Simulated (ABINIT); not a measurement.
## Si: single-point calculation

The run: single-point calculation of Si (P6₃/mmc, 4 atoms in the cell). Method and program: Kohn-Sham DFT of a periodic cell, LDA, JTH PAW LDA v2.0, no spin polarisation (ABINIT 10.8.3).

The structure derives from a Materials Project entry.

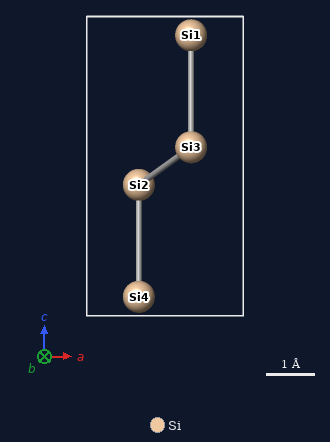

The input geometry (ball-and-stick view of the cell of the calculation, along the b axis; atoms are numbered from 1 in the order of the input). An atom can appear more than once, as a periodic image. Near neighbours in the periodic cell (some may lie outside the picture): Si has 4 Si at 2.33 to 2.35 Å.

### Input
```
# Pseudopotentials
pp_dirpath "./"
pseudos "Si.LDA_PW-JTH.xml"

# Structure
acell 3*1.0
rprim
     7.1888587445     0.0000000000     0.0000000000
    -3.5944293723     6.2257342949     0.0000000000
     0.0000000000     0.0000000000    11.8774715549
ntypat 1
znucl 14
natom 4
typat 1 1 1 1
xred
     0.6666666700     0.3333333300     0.9370713100
     0.3333333300     0.6666666700     0.4370713100
     0.6666666700     0.3333333300     0.5629286900
     0.3333333300     0.6666666700     0.0629286900
chkprim 0
chksymtnons 0
tolsym 1.0e-6

# Plane-wave basis
ecut 15.0
pawecutdg 30.0

# k points
kptopt 1
ngkpt 6 6 3
nshiftk 1
shiftk 0.0 0.0 0.0

# Exchange and correlation
ixc 7

# Bands and occupations
nband 12
occopt 3
tsmear 0.00183747

# SCF cycle
nstep 100
tolvrs 1.0e-9

# Output
iomode 3
prtwf 0
prtden 0
prteig 0
prtebands 0
enunit 2
```

Machine: 1 thread of Arm Neoverse V2, 24 GiB of memory available, shared host.

Launched with:
```bash
abinit run.abi > log 2>&1
```

### Log
```
.Version 10.8.3 of ABINIT
 Symmetries : space group P6_3/m m c (#194); Bravais hP (primitive hexag.)
================================================================================
 Values of the parameters that define the memory need of the present run
     intxc =       0    ionmov =       0      iscf =      17    lmnmax =       8
     lnmax =       4     mgfft =      45  mpssoang =       2    mqgrid =    3001
     natom =       4  nloc_mem =       2    nspden =       1   nspinor =       1
    nsppol =       1      nsym =      24    n1xccc =       1    ntypat =       1
    occopt =       3   xclevel =       1
       mpw =        1488          nfft =       32805          nkpt =          14
 PAW method is used; the additional fine FFT grid is defined by:
   mgfftf=        60    nfftf =     77760
================================================================================
================================================================================

--------------------------------------------------------------------------------
------------- Echo of variables that govern the present computation ------------
--------------------------------------------------------------------------------
 -outvars: echo values of preprocessed input variables --------
            acell      1.0000000000E+00  1.0000000000E+00  1.0000000000E+00 Bohr
              amu      2.80855000E+01
          chkprim           0
      chksymtnons           0
             ecut      1.50000000E+01 Hartree
           enunit           2
              ixc           7
         kptrlatt        6    0    0      0    6    0      0    0    3
          kptrlen      3.56324147E+01
            natom           4
            nband          12
            ngfft          27      27      45
          ngfftdg          36      36      60
             nkpt          14
            nstep         100
             nsym          24
           ntypat           1
           occopt           3
        pawecutdg      3.00000000E+01 Hartree
           prtden           0
        prtebands           0
           prteig           0
            prtwf           0
            rprim      7.1888587445E+00  0.0000000000E+00  0.0000000000E+00
                      -3.5944293723E+00  6.2257342949E+00  0.0000000000E+00
                       0.0000000000E+00  0.0000000000E+00  1.1877471555E+01
          spgroup         194
           tolsym      1.00000000E-06
           tolvrs      1.00000000E-09
           tsmear      1.83747000E-03 Hartree
            typat      1  1  1  1
           useylm           1
           xangst      1.9020901087E+00  1.0981722359E+00  5.8897623718E+00
                      -1.7638419850E-11  2.1963444718E+00  2.7471187390E+00
                       1.9020901087E+00  1.0981722359E+00  3.5381685268E+00
                      -1.7638419850E-11  2.1963444718E+00  3.9552489391E-01
            xcart      3.5944293722E+00  2.0752447650E+00  1.1130037829E+01
                      -3.3331782810E-11  4.1504895299E+00  5.1913020520E+00
                       3.5944293722E+00  2.0752447650E+00  6.6861695029E+00
                      -3.3331782810E-11  4.1504895299E+00  7.4743372546E-01
             xred      6.6666666667E-01  3.3333333333E-01  9.3707131000E-01
                       3.3333333333E-01  6.6666666667E-01  4.3707131000E-01
                       6.6666666667E-01  3.3333333333E-01  5.6292869000E-01
                       3.3333333333E-01  6.6666666667E-01  6.2928690000E-02
            znucl       14.00000

================================================================================

 chkinp: Checking input parameters for consistency.

================================================================================
== DATASET  1 ==================================================================

--- !DatasetInfo
iteration_state: {dtset: 1, }
dimensions: {natom: 4, nkpt: 14, mband: 12, nsppol: 1, nspinor: 1, nspden: 1, mpw: 1488, }
cutoff_energies: {ecut:  15.0, pawecutdg:  30.0, }
electrons: {nelect:   1.60000000E+01, charge:   0.00000000E+00, occopt:   3.00000000E+00, tsmear:   1.83747000E-03, }
meta: {optdriver: 0, ionmov: 0, optcell: 0, iscf: 17, paral_kgb: 0, }
...

 Exchange-correlation functional for the present dataset will be:
  LDA: Perdew-Wang 92 LSD fit to Ceperley-Alder data - ixc=7
  J.P.Perdew and Y.Wang, PRB 45, 13244 (1992)

 Real(R)+Recip(G) space primitive vectors, cartesian coordinates (Bohr,Bohr^-1):
 R(1)=  7.1888587  0.0000000  0.0000000  G(1)=  0.1391041  0.0803118  0.0000000
 R(2)= -3.5944294  6.2257343  0.0000000  G(2)=  0.0000000  0.1606236  0.0000000
 R(3)=  0.0000000  0.0000000 11.8774716  G(3)=  0.0000000  0.0000000  0.0841930
 Unit cell volume ucvol=  5.3158722E+02 bohr^3
 Angles (23,13,12)=  9.00000000E+01  9.00000000E+01  1.20000000E+02 degrees

 Coarse grid specifications (used for wave-functions):

 getcut: wavevector=  0.0000  0.0000  0.0000  ngfft=  27  27  45
         ecut(hartree)=     15.000   => boxcut(ratio)=   2.07649

 Fine grid specifications (used for densities):

 getcut: wavevector=  0.0000  0.0000  0.0000  ngfft=  36  36  60
         ecut(hartree)=     30.000   => boxcut(ratio)=   2.03103

--- Pseudopotential description ------------------------------------------------
- pspini: atom type   1  psp file is ./Si.LDA_PW-JTH.xml
 Pseudopotential format is: paw10
 basis_size (lnmax)=  4 (lmn_size=  8), orbitals=   0   0   1   1
 Spheres core radius: rc_sph= 1.90944987
 Shapefunction is BESSEL type: shapef(r,l)=aa(1,l)*jl(q(1,l)*r)+aa(2,l)*jl(q(2,l)*r)
 Radius for shape functions =  1.60149249
 Compensation charge density is not taken into account in XC energy/potential

   2.50895349E+02                                ecore*ucvol(ha*bohr**3)
--------------------------------------------------------------------------------

================================================================================

--- !BeginCycle
iteration_state: {dtset: 1, }
solver: {iscf: 17, nstep: 100, nline: 4, wfoptalg: 10, }
tolerances: {tolvrs: 1.00E-09, }
...

     iter   Etot(hartree)      deltaE(h)  residm     nres2
 ETOT  1  -16.069593400160    -1.607E+01 4.413E-02 3.836E+00
 ETOT  2  -16.080064773731    -1.047E-02 4.634E-03 5.995E-01
 ETOT  3  -16.076753958502     3.311E-03 2.202E-03 1.017E-02
 ETOT  4  -16.076827832322    -7.387E-05 1.652E-04 2.993E-03
 ETOT  5  -16.076844256952    -1.642E-05 1.771E-04 3.922E-05
 ETOT  6  -16.076845910734    -1.654E-06 1.426E-04 9.603E-06
 ETOT  7  -16.076846230816    -3.201E-07 9.052E-05 3.588E-07
 ETOT  8  -16.076846286066    -5.525E-08 7.948E-05 3.215E-08
 ETOT  9  -16.076846298387    -1.232E-08 4.142E-05 2.326E-09
 ETOT 10  -16.076846301292    -2.905E-09 3.370E-05 8.407E-10

 At SCF step   10       nres2   =  8.41E-10 < tolvrs=  1.00E-09 =>converged.

 Cartesian components of stress tensor (hartree/bohr^3)
  sigma(1 1)=  3.19575541E-07  sigma(3 2)=  0.00000000E+00
  sigma(2 2)=  3.19576128E-07  sigma(3 1)=  0.00000000E+00
  sigma(3 3)=  4.39739844E-07  sigma(2 1)=  7.13302178E-15

--- !ResultsGS
iteration_state: {dtset: 1, }
comment   : Summary of ground state results
lattice_vectors:
- [  7.1888587,   0.0000000,   0.0000000, ]
- [ -3.5944294,   6.2257343,   0.0000000, ]
- [  0.0000000,   0.0000000,  11.8774716, ]
lattice_lengths: [   7.18886,    7.18886,   11.87747, ]
lattice_angles: [ 90.000,  90.000, 120.000, ] # degrees, (23, 13, 12)
lattice_volume:   5.3158722E+02
convergence: {deltae: -2.905E-09, res2:  8.407E-10, residm:  3.370E-05, diffor: null, }
etotal    :  -1.60768463E+01
entropy   :   0.00000000E+00
fermie    :   2.14700577E-01
cartesian_stress_tensor: # hartree/bohr^3
- [  3.19575541E-07,   7.13302178E-15,   0.00000000E+00, ]
- [  7.13302178E-15,   3.19576128E-07,   0.00000000E+00, ]
- [  0.00000000E+00,   0.00000000E+00,   4.39739844E-07, ]
pressure_GPa:  -1.0581E-02
xred      :
- [  6.6667E-01,   3.3333E-01,   9.3707E-01, Si]
- [  3.3333E-01,   6.6667E-01,   4.3707E-01, Si]
- [  6.6667E-01,   3.3333E-01,   5.6293E-01, Si]
- [  3.3333E-01,   6.6667E-01,   6.2929E-02, Si]
cartesian_forces: # hartree/bohr
- [ -2.99646475E-28,   5.19002918E-28,   1.34781205E-05, ]
- [  2.09752532E-27,  -8.65004864E-28,   1.34781205E-05, ]
- [ -2.99646475E-28,   5.19002918E-28,  -1.34781205E-05, ]
- [ -1.49823237E-27,  -1.73000973E-28,  -1.34781205E-05, ]
force_length_stats: {min:   1.34781205E-05, max:   1.34781205E-05, mean:   1.34781205E-05, }
...

 Integrated electronic density in atomic spheres:
 ------------------------------------------------
 Atom  Sphere_radius  Integrated_density
    1        1.90945          1.56721833
    2        1.90945          1.56721833
    3        1.90945          1.56721833
    4        1.90945          1.56721833

================================================================================

 ----iterations are completed or convergence reached----

 Mean square residual over all n,k,spin=   25.342E-08; max=  33.704E-06
 reduced coordinates (array xred) for    4 atoms
       0.666666666667      0.333333333333      0.937071310000
       0.333333333333      0.666666666667      0.437071310000
       0.666666666667      0.333333333333      0.562928690000
       0.333333333333      0.666666666667      0.062928690000
 rms dE/dt=  9.2426E-05; max dE/dt=  1.6009E-04; dE/dt below (all hartree)
    1       0.000000000000      0.000000000000     -0.000160085993
    2      -0.000000000000      0.000000000000     -0.000160085993
    3       0.000000000000      0.000000000000      0.000160085993
    4       0.000000000000      0.000000000000      0.000160085993

 cartesian coordinates (angstrom) at end:
    1      1.90209010869586     1.09817223592110     5.88976237183113
    2     -0.00000000001764     2.19634447184220     2.74711873896229
    3      1.90209010869586     1.09817223592110     3.53816852677540
    4     -0.00000000001764     2.19634447184220     0.39552489390655

 cartesian forces (hartree/bohr) at end:
    1     -0.00000000000000     0.00000000000000     0.00001347812055
    2      0.00000000000000    -0.00000000000000     0.00001347812055
    3     -0.00000000000000     0.00000000000000    -0.00001347812055
    4     -0.00000000000000    -0.00000000000000    -0.00001347812055
 frms,max,avg= 7.7815965E-06 1.3478121E-05   0.000E+00  0.000E+00  0.000E+00 h/b

 cartesian forces (eV/Angstrom) at end:
    1     -0.00000000000000     0.00000000000000     0.00069307282481
    2      0.00000000000000    -0.00000000000000     0.00069307282481
    3     -0.00000000000000     0.00000000000000    -0.00069307282481
    4     -0.00000000000000    -0.00000000000000    -0.00069307282481
 frms,max,avg= 4.0014578E-04 6.9307282E-04   0.000E+00  0.000E+00  0.000E+00 e/A
 length scales=  1.000000000000  1.000000000000  1.000000000000 bohr
              =  0.529177210544  0.529177210544  0.529177210544 angstroms
 Fermi (or HOMO) energy (hartree) =   0.21470   Average Vxc (hartree)=  -0.35836
 Eigenvalues (hartree) for nkpt=  14  k points:
 kpt#   1, nband= 12, wtk=  0.00926, kpt=  0.0000  0.0000  0.0000 (reduced coord)
  -0.24447   -0.15839   -0.06047    0.15290    0.15290    0.19703    0.21007    0.21007
   0.24586    0.28201    0.28201    0.29534
      occupation numbers for kpt#   1
   2.00000    2.00000    2.00000    2.00000    2.00000    1.99987    1.85076    1.85076
   0.00000    0.00000    0.00000    0.00000
 prteigrs : prtvol=0 or 1, do not print more k-points.

 Fermi (or HOMO) energy (eV) =   5.84230   Average Vxc (eV)=  -9.75159
 Eigenvalues (   eV  ) for nkpt=  14  k points:
 kpt#   1, nband= 12, wtk=  0.00926, kpt=  0.0000  0.0000  0.0000 (reduced coord)
  -6.65248   -4.31002   -1.64559    4.16054    4.16054    5.36153    5.71641    5.71641
   6.69008    7.67397    7.67397    8.03650
 prteigrs : prtvol=0 or 1, do not print more k-points.

--- !EnergyTerms
iteration_state     : {dtset: 1, }
comment             : Components of total free energy in Hartree
kinetic             :  6.09320176115635E+00
hartree             :  1.10208836160266E+00
xc                  : -9.56342040280945E+00
Ewald energy        : -1.68665928167289E+01
psp_core            :  4.71974005818035E-01
local_psp           : -4.69783091894820E+00
PAW spherical_terms :  7.38377769414406E+00
internal            : -1.60768023157655E+01
'-kT*entropy'       : -3.87988732931289E-05
total_energy        : -1.60768411146388E+01
total_energy_eV     : -4.37473133185703E+02
...

--- !EnergyTermsDC
iteration_state     : {dtset: 1, }
comment             : '"Double-counting" decomposition of free energy'
band_energy         :  1.90074690195490E-01
Ewald energy        : -1.68665928167289E+01
psp_core            :  4.71974005818035E-01
xc_dc               : -3.72700077401292E+00
PAW spherical_terms :  3.85473739231008E+00
internal            : -1.60768075024182E+01
'-kT*entropy'       : -3.87988732931289E-05
total_energy_dc     : -1.60768463012915E+01
total_energy_dc_eV  : -4.37473274321715E+02
...

--- !EnergyTermsWithPAWCore
iteration_state     : {dtset: 1, }
comment             : 'Components of total free energy, including PAW core contributions'
Total energy        : -1.15615828683898E+03
Total energy DC     : -1.15615829202564E+03
Total energy (eV)   : -3.14606697046673E+04
Total energy DC (eV): -3.14606698458033E+04
...

 Cartesian components of stress tensor (hartree/bohr^3)
  sigma(1 1)=  3.19575541E-07  sigma(3 2)=  0.00000000E+00
  sigma(2 2)=  3.19576128E-07  sigma(3 1)=  0.00000000E+00
  sigma(3 3)=  4.39739844E-07  sigma(2 1)=  7.13302178E-15

-Cartesian components of stress tensor (GPa)         [Pressure= -1.0581E-02 GPa]
- sigma(1 1)=  9.40223704E-03  sigma(3 2)=  0.00000000E+00
- sigma(2 2)=  9.40225429E-03  sigma(3 1)=  0.00000000E+00
- sigma(3 3)=  1.29375929E-02  sigma(2 1)=  2.09860746E-10

== END DATASET(S) ==============================================================
================================================================================

 -outvars: echo values of variables after computation  --------
            acell      1.0000000000E+00  1.0000000000E+00  1.0000000000E+00 Bohr
           etotal     -1.6076846301E+01
            fcart     -2.9964647451E-28  5.1900291833E-28  1.3478120549E-05
                       2.0975253216E-27 -8.6500486386E-28  1.3478120549E-05
                      -2.9964647451E-28  5.1900291833E-28 -1.3478120549E-05
                      -1.4982323725E-27 -1.7300097279E-28 -1.3478120549E-05
            rprim      7.1888587445E+00  0.0000000000E+00  0.0000000000E+00
                      -3.5944293723E+00  6.2257342949E+00  0.0000000000E+00
                       0.0000000000E+00  0.0000000000E+00  1.1877471555E+01
           strten      3.1957554149E-07  3.1957612781E-07  4.3973984396E-07
                       0.0000000000E+00  0.0000000000E+00  7.1330217767E-15
           xangst      1.9020901087E+00  1.0981722359E+00  5.8897623718E+00
                      -1.7638419850E-11  2.1963444718E+00  2.7471187390E+00
                       1.9020901087E+00  1.0981722359E+00  3.5381685268E+00
                      -1.7638419850E-11  2.1963444718E+00  3.9552489391E-01
             xred      6.6666666667E-01  3.3333333333E-01  9.3707131000E-01
                       3.3333333333E-01  6.6666666667E-01  4.3707131000E-01
                       6.6666666667E-01  3.3333333333E-01  5.6292869000E-01
                       3.3333333333E-01  6.6666666667E-01  6.2928690000E-02
 Calculation completed.
```

### Key numbers

```tsv
quantity	value
outcome	converged
space group (tolerance 0.01 Å)	P6₃/mmc (194)
electrons treated	16
free energy	−437.4733 eV
Fermi energy	5.842 eV
gap on the k-point mesh	0.27 eV
pressure	−0.01 GPa
largest force (length of the vector)	0.001 eV/Å
wall time	6.8 s
peak memory	0.08 GiB
```
